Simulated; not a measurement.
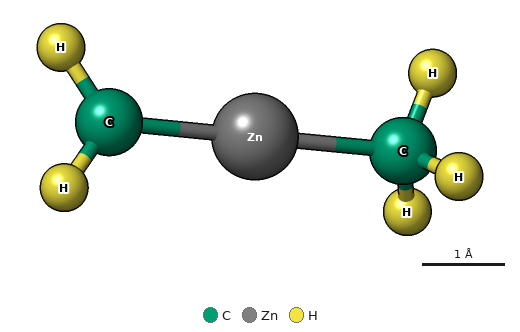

The structure as given in the input (ball-and-stick view, seen at a tilt). Sticks mark near contacts.

Run report: C2H5Zn, single-point calculation

System: C2H5Zn, multiplicity 2.
Method: UKS BHLYP-D4/def2-TZVPP.

The geometry comes from this level: PBE0-D4/def2-TZVP.

Output
```
Functional definition: BHLYP
  name "BHLYP"
  cite "Becke, J. Chem. Phys. 98, 1372 (1993) doi:10.1063/1.464304"
  cite "Becke, Phys. Rev. A 38, 3098 (1988) doi:10.1103/PhysRevA.38.3098"
  cite "Lee, Yang & Parr, Phys. Rev. B 37, 785 (1988) doi:10.1103/PhysRevB.37.785"
  parameter a = 0.5
  exchange = (1 - a)*b88_x + a*exact_x
  correlation = lyp_c
1377 factors; their error is unknown
mean field evaluation 1: about -50565.1817 eV, gradient 4.0e1 eV
mean field evaluation 2: about -50565.6212 eV, gradient 4.4e1 eV
mean field evaluation 4: about -50571.6156 eV, gradient 1.4e0 eV
mean field evaluation 8: about -50571.6235 eV, gradient 4.4e-2 eV
mean field evaluation 16: about -50571.7983 eV, gradient 7.1e-5 eV
mean field -50571.79827866 eV, -1858.4793079445 hartree, gradient 2.7e-5 eV, S^2 0.754853; 0 other end points of the search recorded, 0 dependent functions left out
reference -50571.79845514 eV, -1858.4793144301 hartree; 24, 23 occupied and 172, 173 virtual orbitals, 1377 factors
Total energy: -50571.92324257 eV, -1858.4839002835 hartree
```

This output came from the following input.

The input
```yaml
crystal:
  periodic: [false, false, false]
  atoms:
    - {symbol: C, position_ang: [0.498075, -1.767295, -1.361193]}
    - {symbol: Zn, position_ang: [-0.363716, -0.913105, 0.113414]}
    - {symbol: C, position_ang: [-1.238794, -0.050117, 1.609680]}
    - {symbol: H, position_ang: [1.187696, -1.265039, -2.037604]}
    - {symbol: H, position_ang: [0.357367, -2.814449, -1.623994]}
    - {symbol: H, position_ang: [-1.835394, -0.766882, 2.180210]}
    - {symbol: H, position_ang: [-1.907379, 0.745592, 1.271041]}
    - {symbol: H, position_ang: [-0.508664, 0.393391, 2.291675]}
basis:
  gaussian: {orbitals: def2-TZVPP}
magnetization: {spin_polarized: true, initial_magnetization: 1}
hamiltonian: {xc: {name: BHLYP}, dispersion: d4}
```

Launched with:
```bash
dft run in.yaml --threads 4 --pin off --events-out ev --progress --plain --max-ram 66560MiB --backend cpu
```

Summary

| quantity | value |
| --- | --- |
| outcome | converged |
| total energy | −50571.9232 eV |
| mean-field energy | −50571.7985 eV |
| dispersion energy | −0.1248 eV |
| ⟨S²⟩ | 0.755 |
| SCF solution under orbital rotations | stable |
| hardware | 4 CPU threads, shared host |
| wall time | 7 s (CPU time 12 s) |
| peak memory | 0.6 GiB |

Hardware: 4 threads of AMD EPYC 7R13. The machine was shared, and the program was a development build.
